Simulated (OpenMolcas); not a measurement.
## Mn⁴⁺: multiconfigurational calculation

System: Mn⁴⁺, among 6 point charges of −2 e at 1.72 Å, octahedron (Oh), whose field is part of the energies.
Method: state-averaged SS-CASPT2, IPEA shift 0.25, imaginary shift 0.1 hartree, closed shells 3s 3p correlated, active space 3 electrons in the shell 3d, basis ANO-RCC-VDZP, DKH2 scalar Hamiltonian, spin-orbit coupling by RASSI with atomic mean-field integrals (OpenMolcas).

Results in brief:

- outcome: converged
- energy of the lowest spin-free term: −1168.58226 hartree
- energy of the lowest spin-orbit level: −1168.58259 hartree
- CASPT2 correlation energy: −0.2296 hartree
- largest spread among components of a term: 124.2 cm⁻¹
- lowest reference weight: 0.959
- hardware: 1 thread of Intel Xeon (Sapphire Rapids), 360 GiB of memory available, shared host
- wall time: 3.5 s

Remarks:

The components of ⁴T1, which symmetry makes degenerate, are split by 124 cm⁻¹ in CASPT2, and those of 4 more by over 50 cm⁻¹. This is an artefact; the levels of such states rest on averages and are uncertain by about as much. Caveats: point charges lack covalency, field too small at true ligand charges.

Input file:
```
&GATEWAY
Coord
1

Mn 0.0 0.0 0.0
Basis=ANO-RCC-VDZP
Group=XYZ
NoMove
AngMom=0.0 0.0 0.0
AMFI
XField
3 Angstrom 0
1.720000 0.000000 0.000000 -2.000000
0.000000 1.720000 0.000000 -2.000000
0.000000 0.000000 1.720000 -2.000000
&SEWARD
&RASSCF
FileOrb=start.orb
Symmetry=1
Spin=4
nActEl=3 0 0
Inactive=3 6
Ras2=5 0
CIRoot=10 10 1
SDav=10
CIMx=300
Iter=120 100
PrWF=0.3
OrbListing=Nothing
MaxOrb=0
>>> COPY $Project.JobIph JOB001
&RASSCF
FileOrb=start.orb
Symmetry=1
Spin=2
nActEl=3 0 0
Inactive=3 6
Ras2=5 0
CIRoot=40 40 1
SDav=40
CIMx=300
Iter=120 100
PrWF=0.3
OrbListing=Nothing
MaxOrb=0
>>> COPY $Project.JobIph JOB002
&RASSI
NrOfJobIphs=2 10 40
1 2 3 4 5 6 7 8 9 10
1 2 3 4 5 6 7 8 9 10 11 12 13 14 15 16 17 18 19 20 21 22 23 24 25 26 27
28 29 30 31 32 33 34 35 36 37 38 39 40
IphNames
JOB001
JOB002
EJob
SpinOrbit
DIPRint=1.0
SOCoupling=1000.0
Subsets=2
Property=9
'ANGMOM' 1 'ANGMOM' 2 'ANGMOM' 3 'MLTPL  1' 1 'MLTPL  1' 2 'MLTPL  1' 3
'AMFI' 1 'AMFI' 2 'AMFI' 3
SOProperty=3
'ANGMOM' 1 'ANGMOM' 2 'ANGMOM' 3
>>> COPY JOB001 $Project.JobIph
&CASPT2
Multistate=10 1 2 3 4 5 6 7 8 9 10
NoMult
Frozen=2 3
IPEA=0.25
Imaginary=0.1
MaxIter=60
WThr=0.0 0.3 0.05
PrWF=0.5
NoMix
>>> COPY JOB002 $Project.JobIph
&CASPT2
Multistate=40 1 2 3 4 5 6 7 8 9 10 11 12 13 14 15 16 17 18 19 20 21 22
23 24 25 26 27 28 29 30 31 32 33 34 35 36 37 38 39 40
NoMult
Frozen=2 3
IPEA=0.25
Imaginary=0.1
MaxIter=60
WThr=0.0 0.3 0.05
PrWF=0.5
NoMix
```

The file start.orb holds starting orbitals from an earlier step. A driver script formed the levels outside the program, from RASSI's spin-orbit matrix and the CASPT2 energies (for multi-state variants, the effective Hamiltonian), averaged over the components of each term or state. The log and the time are those of the CASPT2 step.

Command:
```bash
OMP_NUM_THREADS=1 MOLCAS_MEM=1689 MOLCAS_PROJECT=a pymolcas a.inp > a.log  # once for each step of the input, in one work folder
```

The program's output (extracts):
```
--- CASPT2 ---
Orbital specifications:
      -----------------------

      Symmetry species                           1   2
                                                ag  au
      Frozen orbitals                            2   3
      Inactive orbitals                          1   3
      Active orbitals                            5   0
      Secondary orbitals                         7  13
      Deleted orbitals                           0   0
      Number of basis functions                 15  19
Type of calculation                        SS-CASPT2
      Fock operator                              state-specific
      IPEA shift                                 0.25
      Real shift                                 0.00
      Imaginary shift                            0.10
      The input orbitals will be transformed to quasi-canonical
Reference energy:       -1168.3526678596
      E2 (Non-variational):      -0.2295362936
      Shift correction:          -0.0000550356
      E2 (Variational):          -0.2295913292
      Total energy:           -1168.5822591888
      Residual norm:              0.0000001577
      Reference weight:           0.96727
      Contributions to the CASPT2 correlation energy
      Active & Virtual Only:         -0.0122670287
      One Inactive Excited:          -0.1002872966
      Two Inactive Excited:          -0.1169819683
Reference energy:       -1168.3287891620
      E2 (Non-variational):      -0.2287180178
      Shift correction:          -0.0000538503
      E2 (Variational):          -0.2287718681
      Total energy:           -1168.5575610301
      Residual norm:              0.0000002012
      Reference weight:           0.96751
      Contributions to the CASPT2 correlation energy
      Active & Virtual Only:         -0.0117857532
      One Inactive Excited:          -0.1000417509
      Two Inactive Excited:          -0.1168905137
::    CASPT2 Root  1     Total energy:  -1168.58225919
::    CASPT2 Root  2     Total energy:  -1168.55756103
::    CASPT2 Root  3     Total energy:  -1168.55737181
::    CASPT2 Root  4     Total energy:  -1168.55755803
::    CASPT2 Root  5     Total energy:  -1168.54133766
::    CASPT2 Root  6     Total energy:  -1168.54190335
::    CASPT2 Root  7     Total energy:  -1168.54147793
::    CASPT2 Root  8     Total energy:  -1168.47657019
::    CASPT2 Root  9     Total energy:  -1168.47656901
::    CASPT2 Root 10     Total energy:  -1168.47658789
--- CASPT2 ---
Orbital specifications:
      -----------------------

      Symmetry species                           1   2
                                                ag  au
      Frozen orbitals                            2   3
      Inactive orbitals                          1   3
      Active orbitals                            5   0
      Secondary orbitals                         7  13
      Deleted orbitals                           0   0
      Number of basis functions                 15  19
Type of calculation                        SS-CASPT2
      Fock operator                              state-specific
      IPEA shift                                 0.25
      Real shift                                 0.00
      Imaginary shift                            0.10
      The input orbitals will be transformed to quasi-canonical
Reference energy:       -1168.2490556176
      E2 (Non-variational):      -0.2393404056
      Shift correction:          -0.0000652881
      E2 (Variational):          -0.2394056937
      Total energy:           -1168.4884613113
      Residual norm:              0.0000002238
      Reference weight:           0.96464
      Contributions to the CASPT2 correlation energy
      Active & Virtual Only:         -0.0147833051
      One Inactive Excited:          -0.1050526307
      Two Inactive Excited:          -0.1195044698
Reference energy:       -1168.2490556176
      E2 (Non-variational):      -0.2392931965
      Shift correction:          -0.0000652460
      E2 (Variational):          -0.2393584425
      Total energy:           -1168.4884140601
      Residual norm:              0.0000002191
      Reference weight:           0.96465
      Contributions to the CASPT2 correlation energy
      Active & Virtual Only:         -0.0147830609
      One Inactive Excited:          -0.1050060854
      Two Inactive Excited:          -0.1195040503
::    CASPT2 Root  1     Total energy:  -1168.48846131
::    CASPT2 Root  2     Total energy:  -1168.48841406
::    CASPT2 Root  3     Total energy:  -1168.48427199
::    CASPT2 Root  4     Total energy:  -1168.48429688
::    CASPT2 Root  5     Total energy:  -1168.48428631
::    CASPT2 Root  6     Total energy:  -1168.47789614
::    CASPT2 Root  7     Total energy:  -1168.47105223
::    CASPT2 Root  8     Total energy:  -1168.47122200
::    CASPT2 Root  9     Total energy:  -1168.47123400
::    CASPT2 Root 10     Total energy:  -1168.45254913
::    CASPT2 Root 11     Total energy:  -1168.45255408
::    CASPT2 Root 12     Total energy:  -1168.45241663
::    CASPT2 Root 13     Total energy:  -1168.45131518
::    CASPT2 Root 14     Total energy:  -1168.45152656
::    CASPT2 Root 15     Total energy:  -1168.45162165
::    CASPT2 Root 16     Total energy:  -1168.44370520
::    CASPT2 Root 17     Total energy:  -1168.44405806
::    CASPT2 Root 18     Total energy:  -1168.43380638
::    CASPT2 Root 19     Total energy:  -1168.43381421
::    CASPT2 Root 20     Total energy:  -1168.43379782
::    CASPT2 Root 21     Total energy:  -1168.42192969
::    CASPT2 Root 22     Total energy:  -1168.42191744
::    CASPT2 Root 23     Total energy:  -1168.42193520
::    CASPT2 Root 24     Total energy:  -1168.42234756
::    CASPT2 Root 25     Total energy:  -1168.42238317
::    CASPT2 Root 26     Total energy:  -1168.42219816
::    CASPT2 Root 27     Total energy:  -1168.40128493
::    CASPT2 Root 28     Total energy:  -1168.40124909
::    CASPT2 Root 29     Total energy:  -1168.36866444
::    CASPT2 Root 30     Total energy:  -1168.36533748
```

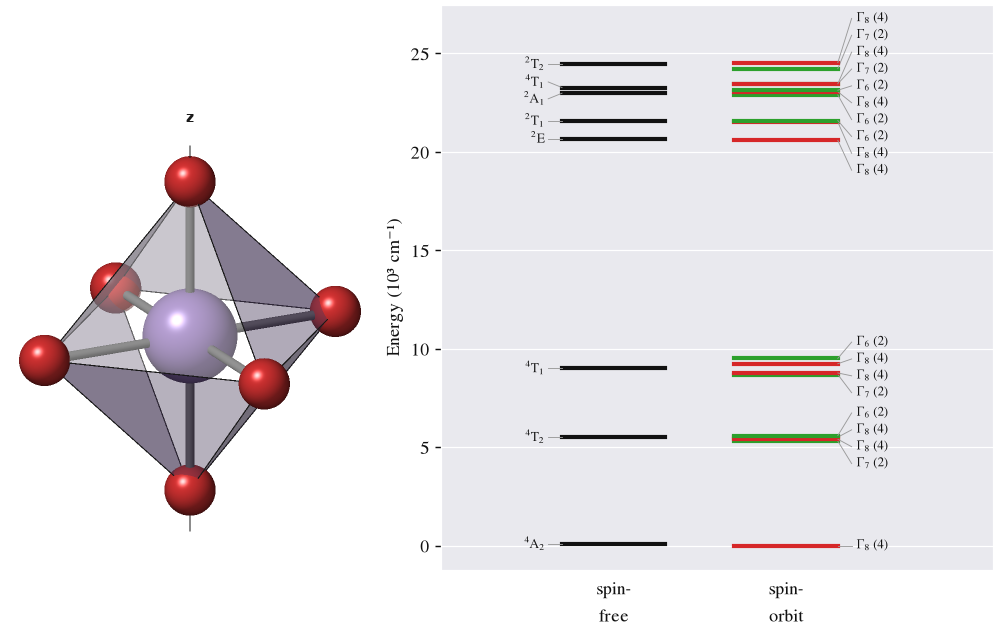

Mn⁴⁺ (3d³) among 6 point charges of −2 e at 1.72 Å, arranged as: octahedron (Oh), with its levels. Labels give the representation in O, Td, D4 or D3 as the site allows (double group for half-integer spin) where it could be assigned and, in brackets, the degeneracy; spin-free states, where drawn, share the zero of the spin-orbit levels. The ground level is Γ₈, 4-fold degenerate, 100 % from states of spin multiplicity 4. The next level lies at 5,310 cm⁻¹ (Γ₇). The lowest spin-free state is ⁴A₂, from the free-ion F term; of the same spin there follow at 5,430 cm⁻¹ (⁴T₂), 8,930 cm⁻¹ (⁴T₁) and 23,200 cm⁻¹ (⁴T₁) above it.
